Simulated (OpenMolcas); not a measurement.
## Multiconfigurational calculation for Ni³⁺

System: Ni³⁺, among 4 point charges of −2 e at 1.77 Å, tetrahedron (Td), whose field is part of the energies.
Method: state-averaged CASSCF, active space 7 electrons in the shell 3d, basis ANO-RCC-VDZP, DKH2 scalar Hamiltonian, spin-orbit coupling by RASSI with atomic mean-field integrals (OpenMolcas).

### Input
```
&GATEWAY
Coord
1

Ni 0.0 0.0 0.0
Basis=ANO-RCC-VDZP
Group=NoSym
NoMove
AngMom=0.0 0.0 0.0
AMFI
XField
4 Angstrom 0
1.021910 1.021910 1.021910 -2.000000
1.021910 -1.021910 -1.021910 -2.000000
-1.021910 1.021910 -1.021910 -2.000000
-1.021910 -1.021910 1.021910 -2.000000
&SEWARD
&RASSCF
FileOrb=start.orb
Symmetry=1
Spin=4
nActEl=7 0 0
Inactive=9
Ras2=5
CIRoot=10 10 1
SDav=10
CIMx=300
Iter=120 100
PrWF=0.3
OrbListing=Nothing
MaxOrb=0
>>> COPY $Project.JobIph JOB001
&RASSCF
FileOrb=start.orb
Symmetry=1
Spin=2
nActEl=7 0 0
Inactive=9
Ras2=5
CIRoot=40 40 1
SDav=40
CIMx=300
Iter=120 100
PrWF=0.3
OrbListing=Nothing
MaxOrb=0
>>> COPY $Project.JobIph JOB002
&RASSI
NrOfJobIphs=2 10 40
1 2 3 4 5 6 7 8 9 10
1 2 3 4 5 6 7 8 9 10 11 12 13 14 15 16 17 18 19 20 21 22 23 24 25 26 27
28 29 30 31 32 33 34 35 36 37 38 39 40
IphNames
JOB001
JOB002
EJob
SpinOrbit
DIPRint=1.0
SOCoupling=1000.0
Subsets=2
Property=9
'ANGMOM' 1 'ANGMOM' 2 'ANGMOM' 3 'MLTPL  1' 1 'MLTPL  1' 2 'MLTPL  1' 3
'AMFI' 1 'AMFI' 2 'AMFI' 3
SOProperty=3
'ANGMOM' 1 'ANGMOM' 2 'ANGMOM' 3
```

The file start.orb holds starting orbitals from an earlier step. A driver script formed the levels outside the program, from RASSI's spin-orbit matrix and the active-space energies, averaged over the components of each term or state.

Hardware: 1 CPU thread, shared host.

Run as:
```bash
OMP_NUM_THREADS=1 MOLCAS_MEM=1689 MOLCAS_PROJECT=a pymolcas a.inp > a.log  # once for each step of the input, in one work folder
```

### The program's output (extracts)
```
--- SEWARD ---
Basis set label: NI.ANO-RCC...5S4P2D1F.

      Electronic valence basis set:
      ------------------
      Associated Effective Charge  28.000000 au
      Associated Actual Charge     28.000000 au
      Nuclear Model: Point charge

      Shell  nPrim  nBasis  Cartesian Spherical Contaminant
         s      21       5        X
         p      15       4        X
         d      10       2                 X
         f       6       1                 X
                  Relativistic Douglas-Kroll-Hess integrals:
                    - DKH order of Hamiltonian: 2
                    - DKH order of Properties : 0
                  Atomic mean-field integrals
--- RASSCF ---
Wave function specifications:
      -----------------------------

      Number of closed shell electrons          18
      Number of electrons in active shells       7
      Max number of holes in RAS1 space          0
      Max nr of electrons in RAS3 space          0
      Number of inactive orbitals                9
      Number of active orbitals                  5
      Number of secondary orbitals              20
      Spin quantum number                      1.5
      State symmetry                             1
Orbital specifications:
      -----------------------

      Symmetry species                           1
                                                 a
      Frozen orbitals                            0
      Inactive orbitals                          9
      Active orbitals                            5
      RAS1 orbitals                              0
      RAS2 orbitals                              5
      RAS3 orbitals                              0
      Secondary orbitals                        20
      Deleted orbitals                           0
      Number of basis functions                 34
      Number of CSFs                            10
      Number of root(s) required                10
      Iter CI   SX   CI       RASSCF       Energy    max ROT     max BLB   max BLB  Level Ln srch  Step   QN
          iter iter root      energy       change     param      element    value   shift minimum  type update
 Nr of preliminary CI iterations:   1
      Total energies have been shifted. Add                -1000.00 au
        1   1    7    0  -523.71582792    0.00E+00  -1.60E-01*  11  24 1  6.31E-01*  0.00   0.00    SX    NO
        2   1    7    0  -524.02274604   -3.07E-01* -7.47E-02    9  22 1  4.27E-01*  0.21   0.00    SX    NO
        3   1    7    0  -524.07729505   -5.45E-02* -5.51E-02    9  22 1 -2.06E-01*  0.00   0.00    SX    NO
        4   1    7    0  -524.09158248   -1.43E-02*  4.11E-02    8  21 1  1.62E-01*  0.11   0.00    SX    NO
        5   1    7    0  -524.10008974   -8.51E-03* -1.61E-02    8  21 1 -1.20E-01*  0.00   0.58    LS   YES
        6   1    6    0  -524.11052189   -1.04E-02*  1.40E-03    9  22 1 -8.42E-03*  0.01   1.08    QN   YES
        7   1    5    0  -524.11058402   -6.21E-05*  1.12E-04   11  20 1 -2.55E-04*  0.01   0.99    QN   YES
        8   1    4    0  -524.11058418   -1.55E-07*  2.59E-05   13  21 1 -6.61E-05   0.01   1.24    QN   YES
        9   1    3    0  -524.11058419   -7.23E-09  -4.51E-07    9  22 1 -1.73E-06   0.01   1.01    QN   YES
      Convergence after  9 iterations
       10   1    3    0  -524.11058419   -3.41E-12  -4.51E-07   14  27 1  2.31E-07   0.01   1.01    QN   YES
      Natural orbitals and occupation numbers for root  1
      sym 1:   1.000000   1.000000   2.000000   1.000000   2.000000
      Natural orbitals and occupation numbers for root  2
      sym 1:   1.294219   1.705781   1.294219   1.000000   1.705781
      Natural orbitals and occupation numbers for root  3
      sym 1:   1.791332   1.000000   1.208668   1.208668   1.791332
::    RASSCF root number  1 Total energy:  -1524.15052524
::    RASSCF root number  2 Total energy:  -1524.14120252
::    RASSCF root number  3 Total energy:  -1524.14120252
::    RASSCF root number  4 Total energy:  -1524.14120252
::    RASSCF root number  5 Total energy:  -1524.13388595
::    RASSCF root number  6 Total energy:  -1524.13388595
::    RASSCF root number  7 Total energy:  -1524.13388595
::    RASSCF root number  8 Total energy:  -1524.04335041
::    RASSCF root number  9 Total energy:  -1524.04335041
::    RASSCF root number 10 Total energy:  -1524.04335041
--- RASSCF ---
Wave function specifications:
      -----------------------------

      Number of closed shell electrons          18
      Number of electrons in active shells       7
      Max number of holes in RAS1 space          0
      Max nr of electrons in RAS3 space          0
      Number of inactive orbitals                9
      Number of active orbitals                  5
      Number of secondary orbitals              20
      Spin quantum number                      0.5
      State symmetry                             1
Orbital specifications:
      -----------------------

      Symmetry species                           1
                                                 a
      Frozen orbitals                            0
      Inactive orbitals                          9
      Active orbitals                            5
      RAS1 orbitals                              0
      RAS2 orbitals                              5
      RAS3 orbitals                              0
      Secondary orbitals                        20
      Deleted orbitals                           0
      Number of basis functions                 34
      Number of CSFs                            40
      Number of root(s) required                40
      Iter CI   SX   CI       RASSCF       Energy    max ROT     max BLB   max BLB  Level Ln srch  Step   QN
          iter iter root      energy       change     param      element    value   shift minimum  type update
 Nr of preliminary CI iterations:   1
      Total energies have been shifted. Add                -1000.00 au
        1   1    6    0  -523.97170701    0.00E+00   4.84E-03   12  27 1 -1.38E-02*  0.01   0.00    SX    NO
        2   1    6    0  -523.97194057   -2.34E-04* -3.00E-03    9  20 1 -1.72E-02*  0.00   0.00    SX    NO
        3   1    6    0  -523.97199646   -5.59E-05* -2.62E-03    9  20 1  1.17E-02*  0.01   0.00    SX    NO
        4   1    6    0  -523.97203278   -3.63E-05* -2.14E-03    9  20 1 -1.01E-02*  0.00   0.00    SX    NO
        5   1    6    0  -523.97205705   -2.43E-05*  9.66E-04    9  20 1  8.27E-03*  0.01   0.55    LS   YES
        6   1    4    0  -523.97210997   -5.29E-05* -7.78E-06   10  23 1 -3.53E-05   0.00   1.01    QN   YES
        7   1    3    0  -523.97210997   -2.54E-09   4.31E-07    9  20 1 -5.20E-06   0.00   1.04    QN   YES
      Convergence after  7 iterations
        8   1    3    0  -523.97210997   -2.07E-11   4.31E-07    9  20 1 -7.03E-07   0.00   1.04    QN   YES
      Natural orbitals and occupation numbers for root  1
      sym 1:   1.253674   1.162843   1.703713   1.125158   1.754613
      Natural orbitals and occupation numbers for root  2
      sym 1:   1.107442   1.198274   1.754613   1.235959   1.703713
      Natural orbitals and occupation numbers for root  3
      sym 1:   1.284656   1.226766   1.771707   1.226723   1.490149
::    RASSCF root number  1 Total energy:  -1524.04584639
::    RASSCF root number  2 Total energy:  -1524.04584639
::    RASSCF root number  3 Total energy:  -1524.04504813
::    RASSCF root number  4 Total energy:  -1524.04504813
::    RASSCF root number  5 Total energy:  -1524.04504813
::    RASSCF root number  6 Total energy:  -1524.04429416
::    RASSCF root number  7 Total energy:  -1524.04176478
::    RASSCF root number  8 Total energy:  -1524.04176478
::    RASSCF root number  9 Total energy:  -1524.04176478
::    RASSCF root number 10 Total energy:  -1524.01581484
::    RASSCF root number 11 Total energy:  -1524.01581484
::    RASSCF root number 12 Total energy:  -1524.01581484
::    RASSCF root number 13 Total energy:  -1524.01344001
::    RASSCF root number 14 Total energy:  -1524.01344001
::    RASSCF root number 15 Total energy:  -1524.01344001
::    RASSCF root number 16 Total energy:  -1524.00898965
::    RASSCF root number 17 Total energy:  -1524.00898965
::    RASSCF root number 18 Total energy:  -1524.00836251
::    RASSCF root number 19 Total energy:  -1524.00836251
::    RASSCF root number 20 Total energy:  -1524.00836251
::    RASSCF root number 21 Total energy:  -1524.00722751
::    RASSCF root number 22 Total energy:  -1524.00722751
::    RASSCF root number 23 Total energy:  -1524.00722751
::    RASSCF root number 24 Total energy:  -1523.99888732
::    RASSCF root number 25 Total energy:  -1523.99888732
::    RASSCF root number 26 Total energy:  -1523.99888732
::    RASSCF root number 27 Total energy:  -1523.99565580
::    RASSCF root number 28 Total energy:  -1523.99565580
::    RASSCF root number 29 Total energy:  -1523.91737963
::    RASSCF root number 30 Total energy:  -1523.91594782
--- RASSI ---
SPIN-FREE ENERGIES:
  (Shifted by EMIN (a.u.) =      -1524.1505252379)

 SF State       Relative EMIN(au)   Rel lowest level(eV)    D:o, cm**(-1)      L_eff

     1             0.0000000000        0.0000000000              0.0000         3.0
     2             0.0093227155        0.2536840125           2046.0995         3.0
     3             0.0093227155        0.2536840125           2046.0995         3.0
     4             0.0093227155        0.2536840125           2046.0995         3.0
     5             0.0166392927        0.4527782198           3651.9026         3.0
     6             0.0166392927        0.4527782198           3651.9026         3.0
     7             0.0166392927        0.4527782198           3651.9026         3.0
    11             0.1046788494        2.8484566029          22974.3519         4.0
    12             0.1046788494        2.8484566029          22974.3519         4.0
    13             0.1054771090        2.8701783531          23149.5496         4.0
    14             0.1054771090        2.8701783531          23149.5496         4.0
    15             0.1054771090        2.8701783531          23149.5496         4.0
    16             0.1062310776        2.8906948851          23315.0266         4.0
     8             0.1071748293        2.9163756746          23522.1561         1.0
     9             0.1071748293        2.9163756746          23522.1561         1.0
    10             0.1071748293        2.9163756746          23522.1561         1.0
    17             0.1087604546        2.9595227375          23870.1607         4.0
    18             0.1087604546        2.9595227375          23870.1607         4.0
    19             0.1087604546        2.9595227375          23870.1607         4.0
    20             0.1347104011        3.6656567559          29565.5156         4.0
    21             0.1347104011        3.6656567559          29565.5156         4.0
    22             0.1347104011        3.6656567559          29565.5156         4.0
    23             0.1370852306        3.7302791598          30086.7305         4.8
    24             0.1370852306        3.7302791598          30086.7305         4.8
    25             0.1370852306        3.7302791598          30086.7305         4.8
    26             0.1415355873        3.8513795349          31063.4709         4.7
    27             0.1415355873        3.8513795349          31063.4709         4.7
    28             0.1421627282        3.8684449066          31201.1124         3.7
    29             0.1421627282        3.8684449066          31201.1124         3.7
    30             0.1421627282        3.8684449066          31201.1124         3.7
    31             0.1432977282        3.8993298295          31450.2161         4.5
    32             0.1432977282        3.8993298295          31450.2161         4.5
    33             0.1432977282        3.8993298295          31450.2161         4.5
    34             0.1516379137        4.1262778392          33280.6752         2.4
    35             0.1516379137        4.1262778392          33280.6752         2.4
    36             0.1516379137        4.1262778392          33280.6752         2.4
    37             0.1548694343        4.2142119949          33989.9120         2.6
    38             0.1548694343        4.2142119949          33989.9120         2.6
    39             0.2331456038        6.3442150770          51169.5455         3.0
    40             0.2345774223        6.3831768416          51483.7933         3.0
Eigenvalues of complex Hamiltonian:
   -----------------------------------
  (Shifted by EMIN (a.u.) =      -1524.1505252379)

 SO State       Relative EMIN(au)   Rel lowest level(eV)    D:o, cm**(-1)     J-value

     1            -0.0021114986        0.0000000000              0.0000         3.4
     2            -0.0021114986        0.0000000000              0.0000         3.4
     3            -0.0021114986        0.0000000000              0.0000         3.3
     4            -0.0021114986        0.0000000000              0.0000         3.2
     5             0.0059825728        0.2202509046           1776.4433         3.1
     6             0.0059825728        0.2202509046           1776.4433         3.2
     7             0.0059825728        0.2202509046           1776.4433         3.7
     8             0.0059825728        0.2202509046           1776.4433         3.8
     9             0.0073738213        0.2581087047           2081.7871         3.3
    10             0.0073738213        0.2581087047           2081.7871         3.3
    11             0.0100513189        0.3309671242           2669.4299         2.6
    12             0.0100513189        0.3309671242           2669.4299         2.6
    13             0.0100513189        0.3309671242           2669.4299         2.6
    14             0.0100513189        0.3309671242           2669.4299         2.5
    15             0.0102552231        0.3365156418           2714.1817         2.7
    16             0.0102552231        0.3365156418           2714.1817         2.7
    17             0.0128610338        0.4074233618           3286.0910         3.2
    18             0.0128610338        0.4074233618           3286.0910         3.2
    19             0.0163563660        0.5025361964           4053.2278         2.6
    20             0.0163563660        0.5025361964           4053.2278         2.6
    21             0.0163563660        0.5025361964           4053.2278         2.5
    22             0.0163563660        0.5025361964           4053.2278         2.5
    23             0.0195194609        0.5886083928           4747.4469         2.1
    24             0.0195194609        0.5886083928           4747.4469         2.1
    25             0.0209196560        0.6267096444           5054.7542         1.8
    26             0.0209196560        0.6267096444           5054.7542         1.8
    27             0.0209196560        0.6267096444           5054.7542         1.3
    28             0.0209196560        0.6267096444           5054.7542         1.3
    29             0.1022286645        2.8392404783          22900.0188         3.6
    30             0.1022286645        2.8392404783          22900.0188         3.6
    31             0.1022423366        2.8396125171          22903.0195         4.0
    32             0.1022423366        2.8396125171          22903.0195         4.0
    33             0.1022423366        2.8396125171          22903.0195         3.1
    34             0.1022423366        2.8396125171          22903.0195         3.1
    35             0.1051362418        2.9183596878          23538.1583         1.5
    36             0.1051362418        2.9183596878          23538.1583         2.5
    37             0.1051362418        2.9183596878          23538.1583         2.5
    38             0.1051362418        2.9183596878          23538.1583         1.5
    39             0.1051788674        2.9195195908          23547.5135         2.0
    40             0.1051788674        2.9195195908          23547.5135         2.0
    41             0.1061466595        2.9458545546          23759.9193         3.0
Weights of the five most important spin-orbit-free states for each spin-orbit state.

 SO State  Total energy (au)           Spin-free states, spin, and weights
 -------------------------------------------------------------------------------------------------------
    1        -0.002111       1 1.5  0.8486    2 1.5  0.0552    4 1.5  0.0548    3 1.5  0.0341    5 1.5  0.0018
    2        -0.002111       1 1.5  0.8486    3 1.5  0.0711    4 1.5  0.0410    2 1.5  0.0320    7 1.5  0.0018
    3        -0.002111       1 1.5  0.8486    4 1.5  0.0749    2 1.5  0.0468    3 1.5  0.0224    5 1.5  0.0018
    4        -0.002111       1 1.5  0.8486    3 1.5  0.0645    2 1.5  0.0581    4 1.5  0.0215    6 1.5  0.0019
    5         0.005983       4 1.5  0.4584    2 1.5  0.2100    3 1.5  0.1526    7 1.5  0.0720    6 1.5  0.0521
    6         0.005983       4 1.5  0.4598    2 1.5  0.1975    3 1.5  0.1638    7 1.5  0.0695    5 1.5  0.0555
    7         0.005983       3 1.5  0.3748    2 1.5  0.3588    4 1.5  0.0874    5 1.5  0.0633    6 1.5  0.0627
    8         0.005983       3 1.5  0.4035    2 1.5  0.3284    4 1.5  0.0891    6 1.5  0.0685    5 1.5  0.0636
    9         0.007374       2 1.5  0.2764    4 1.5  0.2764    3 1.5  0.2764    7 1.5  0.0562    5 1.5  0.0562
   10         0.007374       4 1.5  0.2764    3 1.5  0.2764    2 1.5  0.2764    7 1.5  0.0562    6 1.5  0.0562
   11         0.010051       4 1.5  0.3991    3 1.5  0.1941    1 1.5  0.1396    2 1.5  0.1007    5 1.5  0.0669
   12         0.010051       2 1.5  0.3656    3 1.5  0.2583    1 1.5  0.1396    6 1.5  0.0758    4 1.5  0.0700
```

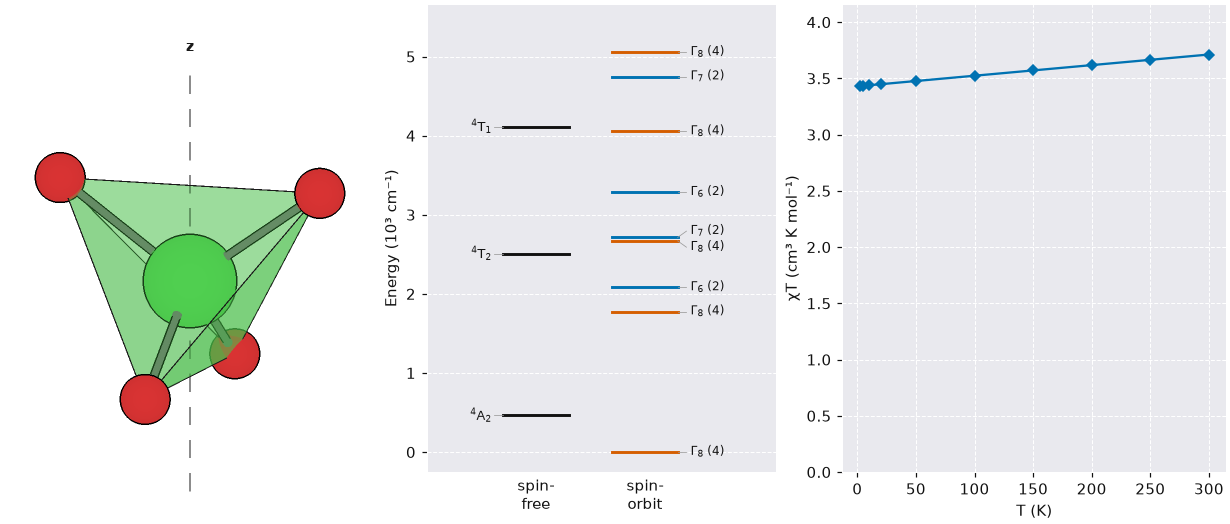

*Ni³⁺ (3d⁷) among 4 point charges of −2 e at 1.77 Å, arranged as: tetrahedron (Td), with its levels and susceptibility. Labels give the representation in O, Td, D4 or D3 as the site allows (double group for half-integer spin) where it could be assigned and, in brackets, the degeneracy; spin-free states, where drawn, share the zero of the spin-orbit levels. Powder susceptibility by Van Vleck's formula.*

The ground level is Γ₈, 4-fold degenerate, 100 % from states of spin multiplicity 4. The next level lies at 1,780 cm⁻¹ (Γ₈). The lowest spin-free state is ⁴A₂, from the free-ion F term; of the same spin there follow at 2,050 cm⁻¹ (⁴T₂) and 3,650 cm⁻¹ (⁴T₁) above it. A ligand-field fit to the spin-free states gives |10Dq| = 1,920 cm⁻¹, B = 1,400 and C = 5,190 cm⁻¹ (rms misfit 50 cm⁻¹). χT is 3.43 cm³ K mol⁻¹ at 2 K and 3.71 at 300 K, an effective moment of 5.45 μB.

### Results in brief

```
                                 quantity                value
                                  outcome            converged
      energy of the lowest spin-free term  −1524.15053 hartree
    energy of the lowest spin-orbit level  −1524.15264 hartree
largest spread among components of a term             0.0 cm⁻¹
                                wall time                8.8 s
```

### Notes

Without dynamic correlation the splittings between terms come out too large, often by 20 to 50 %. Limits: point charges lack covalency, field too small at true ligand charges.
